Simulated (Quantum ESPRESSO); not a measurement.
# Collinear magnetic orders of BaCo2As2 with Quantum ESPRESSO

Wanted: the moments of BaCo2As2 and the energy of each order that was tried.

Main program and level: Quantum ESPRESSO 7.5; PBE; plane waves with GBRV 1.5 PBE potentials, no spin-orbit coupling.

## Step 1: Set-up

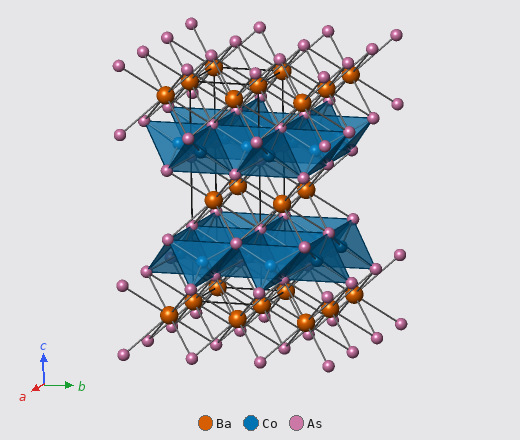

The starting structure, seen slightly off an axis (barium orange, cobalt blue, arsenic pink). 2×2×1 cells are drawn. This picture shows the conventional cell, with its axes. Some periodic images of atoms are drawn too.

The cell comes from Materials Project 2023-11-01, a database of computed structures, and need not be the stable phase.

## Step 2: Run 1 (ferro ++)

The signs are those of the starting moments on the seeded atoms, the atoms that are given a moment.

File pw.in:

```
&CONTROL
  calculation = 'scf'
  prefix = 'pwscf'
  outdir = './tmp'
  pseudo_dir = './pseudo'
  disk_io = 'nowf'
/
&SYSTEM
  ibrav = 0
  celldm(1) = 8
  nat = 5
  ntyp = 3
  ecutwfc = 40
  ecutrho = 280
  nbnd = 39
  occupations = 'smearing'
  smearing = 'fd'
  degauss = 0.00367493
  nspin = 2
  starting_magnetization(1) = 0
  starting_magnetization(2) = 0.1176
  starting_magnetization(3) = 0
/
&ELECTRONS
  conv_thr = 1d-08
  electron_maxstep = 150
  mixing_beta = 0.3
/
ATOMIC_SPECIES
Ba    137.3270 ba_pbe_v1.uspp.F.UPF
Co     58.9332 co_pbe_v1.2.uspp.F.UPF
As     74.9216 as_pbe_v1.uspp.F.UPF
CELL_PARAMETERS alat
  -0.4726601509553    0.4726601509553    1.4634997264498
   0.4726601509553   -0.4726601509553    1.4634997264498
   0.4726601509553    0.4726601509553   -1.4634997264498
ATOMIC_POSITIONS crystal
Ba      0.0000000000    0.0000000000    0.0000000000
Co      0.7500000000    0.2500000000    0.5000000000
Co      0.2500000000    0.7500000000    0.5000000000
As      0.6570818800    0.6570818800    0.0000000000
As      0.3429181200    0.3429181200    0.0000000000
K_POINTS automatic
12 12 12 0 0 0
```

Command:

```
> OMP_NUM_THREADS=1 mpirun -n 4 pw.x -nk 4 -in pw.in > pw.out
```

The log of the run:

```text
Program PWSCF v.7.5 starts

     Message from routine setup:
     using ibrav=0 with symmetry is DISCOURAGED, use correct ibrav instead

     K-points division:     npool     =       4
     Subspace diagonalization in iterative solution of the eigenvalue problem:

     G-vector sticks info
     --------------------
     sticks:   dense  smooth     PW     G-vecs:    dense   smooth      PW
     Sum        2791    1583    561                53007    22875    4781

     Using Slab Decomposition

     bravais-lattice index     =            0
     lattice parameter (alat)  =       8.0000  a.u.
     unit-cell volume          =     669.6079 (a.u.)^3
     number of atoms/cell      =            5
     number of atomic types    =            3
     number of electrons       =        54.00
     number of Kohn-Sham states=           39
     kinetic-energy cutoff     =      40.0000  Ry
     charge density cutoff     =     280.0000  Ry
     scf convergence threshold =      1.0E-08
     mixing beta               =       0.3000
     number of iterations used =            8  plain     mixing
     Exchange-correlation= SLA  PW   PBE  PBE
                           (   1   4   3   4   0   0   0)

     celldm(1)=   8.000000  celldm(2)=   0.000000  celldm(3)=   0.000000
     celldm(4)=   0.000000  celldm(5)=   0.000000  celldm(6)=   0.000000

     crystal axes: (cart. coord. in units of alat)
               a(1) = (  -0.472660   0.472660   1.463500 )
               a(2) = (   0.472660  -0.472660   1.463500 )
               a(3) = (   0.472660   0.472660  -1.463500 )

     reciprocal axes: (cart. coord. in units 2 pi/alat)
               b(1) = ( -0.000000  1.057843  0.341647 )
               b(2) = (  1.057843 -0.000000  0.341647 )
               b(3) = (  1.057843  1.057843  0.000000 )

     PseudoPot. # 1 for Ba read from file:
     ba_pbe_v1.uspp.F.UPF
     Pseudo is Ultrasoft + core correction, Zval = 10.0
     Generated by new atomic code, or converted to UPF format
     Using radial grid of  907 points,  7 beta functions with:
                l(1) =   0
                l(2) =   0
                l(3) =   1
                l(4) =   1
                l(5) =   2
                l(6) =   2
                l(7) =   3
     Q(r) pseudized with  6 coefficients,  rinner =    1.700   1.700   1.700
                                                       1.700   1.700   1.700
                                                       1.700

     PseudoPot. # 2 for Co read from file:
     co_pbe_v1.2.uspp.F.UPF
     Pseudo is Ultrasoft + core correction, Zval = 17.0
     Generated by new atomic code, or converted to UPF format
     Using radial grid of  863 points,  6 beta functions with:
                l(1) =   0
                l(2) =   0
                l(3) =   1
                l(4) =   1
                l(5) =   2
                l(6) =   2
     Q(r) pseudized with  8 coefficients,  rinner =    1.200   1.200   1.200
                                                       1.200   1.200

     PseudoPot. # 3 for As read from file:
     as_pbe_v1.uspp.F.UPF
     Pseudo is Ultrasoft + core correction, Zval =  5.0
     Generated by new atomic code, or converted to UPF format
     Using radial grid of  875 points,  6 beta functions with:
                l(1) =   0
                l(2) =   0
                l(3) =   1
                l(4) =   1
                l(5) =   2
                l(6) =   2
     Q(r) pseudized with  8 coefficients,  rinner =    1.300   1.300   1.300
                                                       1.300   1.300

     atomic species   valence    mass     pseudopotential
     Ba               10.00   137.32700     Ba( 1.00)
     Co               17.00    58.93320     Co( 1.00)
     As                5.00    74.92160     As( 1.00)

     Starting magnetic structure
     atomic species   magnetization
     Ba              0.000
     Co              0.118
     As              0.000

     16 Sym. Ops., with inversion, found

   Cartesian axes

     site n.     atom                  positions (alat units)
         1        Ba     tau(   1) = (   0.0000000   0.0000000   0.0000000  )
         2        Co     tau(   2) = (   0.0000000   0.4726602   0.7317499  )
         3        Co     tau(   3) = (   0.4726602   0.0000000   0.7317499  )
         4        As     tau(   4) = (  -0.0000000   0.0000000   1.9232783  )
         5        As     tau(   5) = (   0.0000000   0.0000000   1.0037211  )

     number of k points=   163  Fermi-Dirac smearing, width (Ry)=  0.0037

     Number of k-points >= 100: set verbosity='high' to print them.

     Dense  grid:    53007 G-vectors     FFT dimensions: (  72,  72,  72)

     Smooth grid:    22875 G-vectors     FFT dimensions: (  54,  54,  54)

     Check: negative core charge=   -0.000011
     Generating pointlists ...
     new r_m :   0.3347 (alat units)  2.6773 (a.u.) for type    1
     new r_m :   0.2249 (alat units)  1.7996 (a.u.) for type    2
     new r_m :   0.2249 (alat units)  1.7996 (a.u.) for type    3

     Initial potential from superposition of free atoms

     starting charge      51.9845, renormalised to      54.0000

     negative rho (up, down):  4.902E-02 4.902E-02
     Starting wfcs are   47 randomized atomic wfcs

     Self-consistent Calculation

     iteration #  1     ecut=    40.00 Ry     beta= 0.30
     Davidson diagonalization with overlap
     ethr =  1.00E-02,  avg # of iterations =  4.1

     negative rho (up, down):  4.509E-02 4.458E-02

     total energy              =    -739.41765651 Ry
     estimated scf accuracy    <      22.51139251 Ry

     total magnetization       =     2.17 Bohr mag/cell
     absolute magnetization    =     2.97 Bohr mag/cell

     iteration #  2     ecut=    40.00 Ry     beta= 0.30
     Davidson diagonalization with overlap
     ethr =  1.00E-02,  avg # of iterations =  3.0

     negative rho (up, down):  4.444E-02 4.399E-02

     total energy              =    -747.00697606 Ry
     estimated scf accuracy    <      31.75296598 Ry

     total magnetization       =     0.15 Bohr mag/cell
     absolute magnetization    =     0.22 Bohr mag/cell

     iteration #  3     ecut=    40.00 Ry     beta= 0.30
     Davidson diagonalization with overlap
     ethr =  1.00E-02,  avg # of iterations =  2.0

     negative rho (up, down):  4.405E-02 4.370E-02

     total energy              =    -747.24799755 Ry
     estimated scf accuracy    <       5.14480083 Ry

     total magnetization       =     0.53 Bohr mag/cell
     absolute magnetization    =     0.86 Bohr mag/cell

     [... further iterations left out ...]

     iteration # 15     ecut=    40.00 Ry     beta= 0.30
     Davidson diagonalization with overlap
     ethr =  1.03E-08,  avg # of iterations =  4.0

     negative rho (up, down):  4.254E-02 4.275E-02

     total energy              =    -748.01210791 Ry
     estimated scf accuracy    <       0.00000099 Ry

     total magnetization       =     1.16 Bohr mag/cell
     absolute magnetization    =     1.27 Bohr mag/cell

     iteration # 16     ecut=    40.00 Ry     beta= 0.30
     Davidson diagonalization with overlap
     ethr =  1.84E-09,  avg # of iterations =  2.8

     negative rho (up, down):  4.254E-02 4.275E-02

     total energy              =    -748.01210817 Ry
     estimated scf accuracy    <       0.00000013 Ry

     total magnetization       =     1.16 Bohr mag/cell
     absolute magnetization    =     1.27 Bohr mag/cell

     iteration # 17     ecut=    40.00 Ry     beta= 0.30
     Davidson diagonalization with overlap
     ethr =  2.50E-10,  avg # of iterations =  3.5

     negative rho (up, down):  4.254E-02 4.275E-02

     total energy              =    -748.01210819 Ry
     estimated scf accuracy    <       0.00000004 Ry

     total magnetization       =     1.16 Bohr mag/cell
     absolute magnetization    =     1.27 Bohr mag/cell

     iteration # 18     ecut=    40.00 Ry     beta= 0.30
     Davidson diagonalization with overlap
     ethr =  6.94E-11,  avg # of iterations =  2.5

     negative rho (up, down):  4.254E-02 4.275E-02

     Magnetic moment per site  (integrated on atomic sphere of radius R)
     atom   1 (R=0.335)  charge=  7.9660  magn=  0.0167
     atom   2 (R=0.225)  charge= 15.2613  magn=  0.5624
     atom   3 (R=0.225)  charge= 15.2613  magn=  0.5624
     atom   4 (R=0.225)  charge=  2.3922  magn= -0.0034
     atom   5 (R=0.225)  charge=  2.3922  magn= -0.0034

     End of self-consistent calculation

     Number of k-points >= 100: set verbosity='high' to print the bands.

     the Fermi energy is    11.4303 ev

!    total energy              =    -748.01210820 Ry
     estimated scf accuracy    <          1.8E-09 Ry
     smearing contrib. (-TS)   =      -0.00197582 Ry
     internal energy E=F+TS    =    -748.01013238 Ry

     The total energy is F=E-TS. E is the sum of the following terms:
     one-electron contribution =    -602.44662375 Ry
     hartree contribution      =     325.91956514 Ry
     xc contribution           =    -156.54045356 Ry
     ewald contribution        =    -314.94262020 Ry

     total magnetization       =     1.16 Bohr mag/cell
     absolute magnetization    =     1.27 Bohr mag/cell

     convergence has been achieved in  18 iterations

=------------------------------------------------------------------------------=
   JOB DONE.
=------------------------------------------------------------------------------=
```

Run time: 13 min. Hardware: 4 MPI ranks of Arm Neoverse V1, shared host; peak memory 1.3 GiB.

Spin moment in the atom's sphere by atom:

| atom | spin moment in the atom's sphere (μB) |
| --- | --- |
| Ba1 | 0.017 |
| Co2 | 0.562 |
| Co3 | 0.562 |
| As4 | -0.003 |
| As5 | -0.003 |

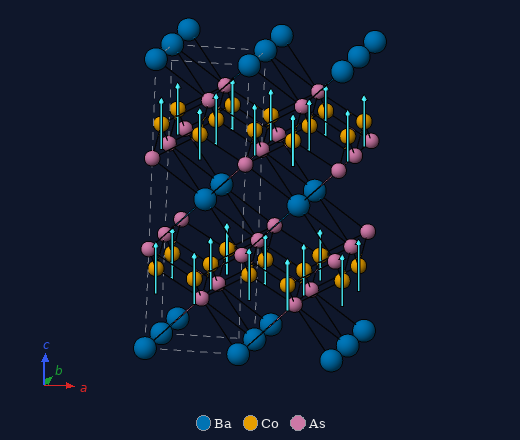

Spin moment in the atom's sphere as arrows, the longest 0.562 μB. Up and down stand for the sign. Arrows give size and sign along the axis of quantisation, drawn up and down the page. 2×2×1 conventional cells are drawn. Some periodic images of atoms are drawn too.

This step gave:

- smearing term TS: 0.02688 eV
- magnetization: 1.159 μB
- absolute magnetization: 1.274 μB
- final state: ferromagnetic

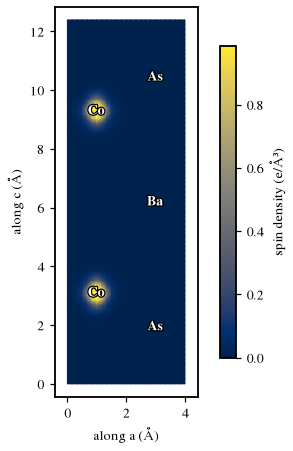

Spin density in the ac plane of the conventional cell at fractional y = 0.000, with atoms of Ba and Co and As within 0.2 Å of it. The map starts off the cell's origin, so that atoms lie inside it.

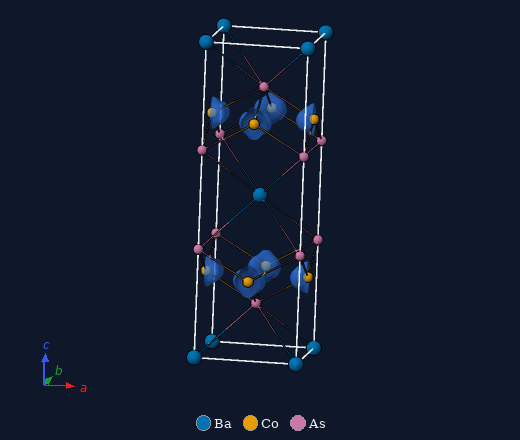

Surface of spin density = 0.12 e/Å³, which holds about 70 % of the integral of its size.

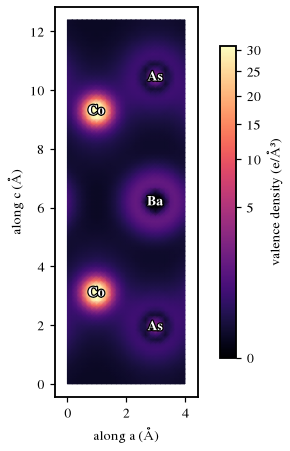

Valence density in the ac plane of the conventional cell at fractional y = 0.000, with atoms of Ba and Co and As within 0.2 Å of it. It is the smooth field of the valence electrons, not physical close to the nuclei. The map starts off the cell's origin, so that atoms lie inside it. The colour scale is stretched toward low values.

## Step 3: Run 2 (antiferro +−)

pw.in, as its differences from that of step 2:

```diff
@@ -11,6 +11,6 @@
   nat = 5
-  ntyp = 3
+  ntyp = 4
   ecutwfc = 40
   ecutrho = 280
-  nbnd = 39
+  nbnd = 37
   occupations = 'smearing'
@@ -21,3 +21,4 @@
   starting_magnetization(2) = 0.1176
-  starting_magnetization(3) = 0
+  starting_magnetization(3) = -0.1176
+  starting_magnetization(4) = 0
 /
@@ -30,3 +31,4 @@
 Ba    137.3270 ba_pbe_v1.uspp.F.UPF
-Co     58.9332 co_pbe_v1.2.uspp.F.UPF
+Co1    58.9332 co_pbe_v1.2.uspp.F.UPF
+Co2    58.9332 co_pbe_v1.2.uspp.F.UPF
 As     74.9216 as_pbe_v1.uspp.F.UPF
@@ -38,4 +40,4 @@
 Ba      0.0000000000    0.0000000000    0.0000000000
-Co      0.7500000000    0.2500000000    0.5000000000
-Co      0.2500000000    0.7500000000    0.5000000000
+Co1     0.7500000000    0.2500000000    0.5000000000
+Co2     0.2500000000    0.7500000000    0.5000000000
 As      0.6570818800    0.6570818800    0.0000000000
```

The log of the run:

```text
[banner, memory and clock lines left out]
Program PWSCF v.7.5 starts

     Message from routine setup:
     using ibrav=0 with symmetry is DISCOURAGED, use correct ibrav instead

     bravais-lattice index     =            0
     lattice parameter (alat)  =       8.0000  a.u.
     unit-cell volume          =     669.6079 (a.u.)^3
     number of atoms/cell      =            5
     number of atomic types    =            4
     number of electrons       =        54.00
     number of Kohn-Sham states=           37
     kinetic-energy cutoff     =      40.0000  Ry
     charge density cutoff     =     280.0000  Ry
     scf convergence threshold =      1.0E-08
     mixing beta               =       0.3000
     number of iterations used =            8  plain     mixing
     Exchange-correlation= SLA  PW   PBE  PBE
                           (   1   4   3   4   0   0   0)

     celldm(1)=   8.000000  celldm(2)=   0.000000  celldm(3)=   0.000000
     celldm(4)=   0.000000  celldm(5)=   0.000000  celldm(6)=   0.000000

     crystal axes: (cart. coord. in units of alat)
               a(1) = (  -0.472660   0.472660   1.463500 )
               a(2) = (   0.472660  -0.472660   1.463500 )
               a(3) = (   0.472660   0.472660  -1.463500 )

     reciprocal axes: (cart. coord. in units 2 pi/alat)
               b(1) = ( -0.000000  1.057843  0.341647 )
               b(2) = (  1.057843 -0.000000  0.341647 )
               b(3) = (  1.057843  1.057843  0.000000 )

     PseudoPot. # 1 for Ba read from file:
     ba_pbe_v1.uspp.F.UPF
     Pseudo is Ultrasoft + core correction, Zval = 10.0

     PseudoPot. # 2 for Co read from file:
     co_pbe_v1.2.uspp.F.UPF
     Pseudo is Ultrasoft + core correction, Zval = 17.0

     PseudoPot. # 3 for Co read from file:
     co_pbe_v1.2.uspp.F.UPF
     Pseudo is Ultrasoft + core correction, Zval = 17.0

     PseudoPot. # 4 for As read from file:
     as_pbe_v1.uspp.F.UPF
     Pseudo is Ultrasoft + core correction, Zval =  5.0

     atomic species   valence    mass     pseudopotential
     Ba               10.00   137.32700     Ba( 1.00)
     Co1              17.00    58.93320     Co( 1.00)
     Co2              17.00    58.93320     Co( 1.00)
     As                5.00    74.92160     As( 1.00)

     Starting magnetic structure
     atomic species   magnetization
     Ba              0.000
     Co1             0.118
     Co2            -0.118
     As              0.000

      8 Sym. Ops. (no inversion) found

   Cartesian axes

     site n.     atom                  positions (alat units)
         1        Ba     tau(   1) = (   0.0000000   0.0000000   0.0000000  )
         2        Co1    tau(   2) = (   0.0000000   0.4726602   0.7317499  )
         3        Co2    tau(   3) = (   0.4726602   0.0000000   0.7317499  )
         4        As     tau(   4) = (  -0.0000000   0.0000000   1.9232783  )
         5        As     tau(   5) = (   0.0000000   0.0000000   1.0037211  )

     number of k points=   163  Fermi-Dirac smearing, width (Ry)=  0.0037

     Number of k-points >= 100: set verbosity='high' to print them.

     Dense  grid:    53007 G-vectors     FFT dimensions: (  72,  72,  72)

     Smooth grid:    22875 G-vectors     FFT dimensions: (  54,  54,  54)

     Check: negative core charge=   -0.000011
     Generating pointlists ...
     new r_m :   0.3347 (alat units)  2.6773 (a.u.) for type    1
     new r_m :   0.2249 (alat units)  1.7996 (a.u.) for type    2
     new r_m :   0.2249 (alat units)  1.7996 (a.u.) for type    3
     new r_m :   0.2249 (alat units)  1.7996 (a.u.) for type    4

     Initial potential from superposition of free atoms

     starting charge      51.9845, renormalised to      54.0000

     negative rho (up, down):  4.902E-02 4.902E-02
     Starting wfcs are   47 randomized atomic wfcs

     Self-consistent Calculation

     iteration #  1     ecut=    40.00 Ry     beta= 0.30
     Davidson diagonalization with overlap
     ethr =  1.00E-02,  avg # of iterations =  3.3

     negative rho (up, down):  4.487E-02 4.487E-02

     total energy              =    -739.78207932 Ry
     estimated scf accuracy    <      21.70336229 Ry

     total magnetization       =    -0.00 Bohr mag/cell
     absolute magnetization    =     3.00 Bohr mag/cell

     iteration #  2     ecut=    40.00 Ry     beta= 0.30
     Davidson diagonalization with overlap
     ethr =  1.00E-02,  avg # of iterations =  3.0

     negative rho (up, down):  4.426E-02 4.426E-02

     total energy              =    -746.95230224 Ry
     estimated scf accuracy    <      30.94176540 Ry

     total magnetization       =    -0.00 Bohr mag/cell
     absolute magnetization    =     0.24 Bohr mag/cell

     [... further iterations left out ...]

     iteration # 24     ecut=    40.00 Ry     beta= 0.30
     Davidson diagonalization with overlap
     ethr =  4.75E-10,  avg # of iterations =  3.7

     negative rho (up, down):  4.263E-02 4.263E-02

     total energy              =    -748.00834180 Ry
     estimated scf accuracy    <       0.00000004 Ry

     total magnetization       =     0.00 Bohr mag/cell
     absolute magnetization    =     0.00 Bohr mag/cell

     iteration # 25     ecut=    40.00 Ry     beta= 0.30
     Davidson diagonalization with overlap
     ethr =  7.28E-11,  avg # of iterations =  2.3

     negative rho (up, down):  4.263E-02 4.263E-02

     Magnetic moment per site  (integrated on atomic sphere of radius R)
     atom   1 (R=0.335)  charge=  7.9662  magn=  0.0000
     atom   2 (R=0.225)  charge= 15.2654  magn= -0.0006
     atom   3 (R=0.225)  charge= 15.2653  magn=  0.0008
     atom   4 (R=0.225)  charge=  2.3905  magn= -0.0000
     atom   5 (R=0.225)  charge=  2.3905  magn= -0.0000

     End of self-consistent calculation

     Number of k-points >= 100: set verbosity='high' to print the bands.

     the Fermi energy is    11.4550 ev

!    total energy              =    -748.00834181 Ry
     estimated scf accuracy    <          6.4E-09 Ry
     smearing contrib. (-TS)   =      -0.00398738 Ry
     internal energy E=F+TS    =    -748.00435442 Ry

     The total energy is F=E-TS. E is the sum of the following terms:
     one-electron contribution =    -602.52349590 Ry
     hartree contribution      =     325.98717190 Ry
     xc contribution           =    -156.52541022 Ry
     ewald contribution        =    -314.94262020 Ry

     total magnetization       =     0.00 Bohr mag/cell
     absolute magnetization    =     0.00 Bohr mag/cell

     convergence has been achieved in  25 iterations
```

It took 17 min on 4 MPI ranks; peak memory 1.2 GiB.

Spin moment in the atom's sphere by atom:

```csv
atom,spin moment in the atom's sphere (μB)
Ba1,0.0000
Co2,-0.0006
Co3,0.0008
As4,0.0000
As5,0.0000
```

This step gave:

- smearing term TS: 0.05425 eV
- magnetization: 0 μB
- absolute magnetization: 0 μB
- final state: non-magnetic

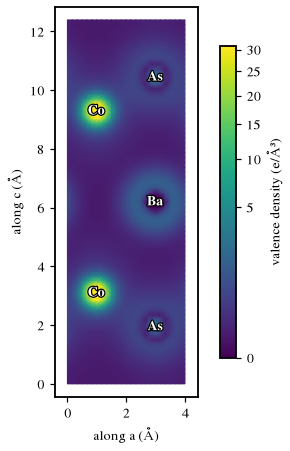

Valence density in the ac plane of the conventional cell at fractional y = 0.000, with atoms of Ba and Co and As within 0.2 Å of it. It is the smooth field of the valence electrons, not physical close to the nuclei. The map starts off the cell's origin, so that atoms lie inside it. The colour scale is stretched toward low values.

(Part 1 of 2 ends here.)

[Logs and program files are shortened in this print: banners, set-up blocks, solver, clock and traceback lines can be left out without a mark of their own.]

[Logs are printed without paths, hosts, clocks, repeated set-up lines and the standing remarks that a program may print on its own settings, such as how far it seeks lower states.]

[Hosts, paths, dates, database ids (printed as entryN), source tags and the programs' standing remarks are cut or masked in the printed files.]

[Where a cell is said to come from a database of computed structures, the database is the Materials Project.]
